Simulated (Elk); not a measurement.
# LiBr (Fm-3m): refractive index against wavelength

The refractive index of LiBr (Fm-3m) below the direct gap (4.94 eV on the mesh) is read from one computed spectrum, n = √(Re ε).

Symmetry: Fm-3m, No. 225, cubic system. Conventional cell: a = 5.501 Å, b = 5.501 Å, c = 5.501 Å, α = 90.00°, β = 90.00°, γ = 90.00°. Br on site b is surrounded by 6 Li at 2.75 Å. Li on site a is surrounded by 6 Br at 2.75 Å.

Method: Elk 11.2.3 (patched build), PBE, independent particles, k-mesh 11×11×11, Lorentzian half width 0.15 eV.

Launch of the response step: `OMP_NUM_THREADS=4 elk`. The run took 10 s, its band step included, on 4 threads of Arm Neoverse V2, with other jobs on the host.

| wavelength (nm) | photon energy E (eV) | n |
| --- | --- | --- |
| 850 | 1.459 | 1.9536 |
| 700 | 1.771 | 1.9651 |
| 633 | 1.959 | 1.9733 |
| 532 | 2.331 | 1.9928 |
| 450 | 2.755 | 2.0210 |
| 405 | 3.061 | 2.0461 |
| 365 | 3.397 | ? |

In the single-oscillator model n² − 1 = E₀E_d/(E₀² − E²), so 1/(n² − 1) = E₀/E_d − E²/(E₀E_d) is linear in E².

Working, on the rows shown:

| x = E² (eV²) | y = 1/(n² − 1) |
| --- | --- |
| 2.12762 | 0.355044 |
| 3.13716 | 0.349453 |
| 3.83641 | 0.345553 |
| 5.43137 | 0.336558 |
| 7.59115 | 0.324208 |
| 9.37179 | 0.313821 |

Means: x̄ = 5.2493, ȳ = 0.33744. Σ(x − x̄)(y − ȳ) = -0.2203, Σ(x − x̄)² = 38.71. Slope = -0.2203 / 38.71 = -0.00569; intercept = ȳ − slope · x̄ = 0.36731. Turned back into n, the line misses the rows shown by at most 0.00039.

Task: What does the fit predict for the withheld row, and how well does it do?

Result: At x = 11.538 the line gives y = 0.30165, that is 2.0773. The run gave 2.0793, so the extrapolation is off by 0.002, 1.6 % of the range in the table.

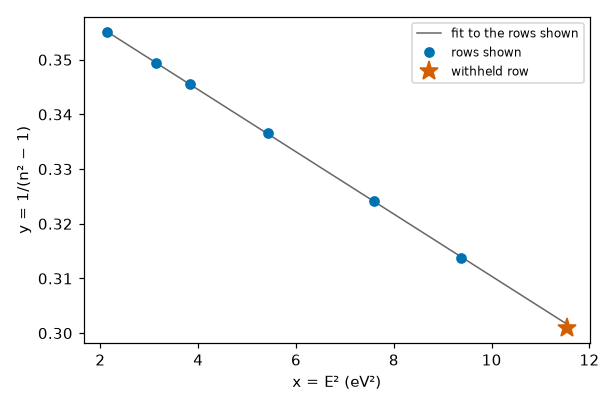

Refitted with all rows, the slope is -0.005747 and the intercept 0.36755. These give E₀ = √(intercept/−slope) = 8.00 eV and E_d = E₀/intercept = 21.8 eV; E₀ is 1.6 times the direct gap. The electronic limit at long wavelengths, without lattice vibrations, is n = √(1 + 1/intercept) = 1.929. Excitons are left out and so are local fields; PBE gaps are as a rule too small. The values come from a sum over the points of one k-mesh and carry its error, which grows as the direct gap shrinks. Spin-orbit coupling is left out.
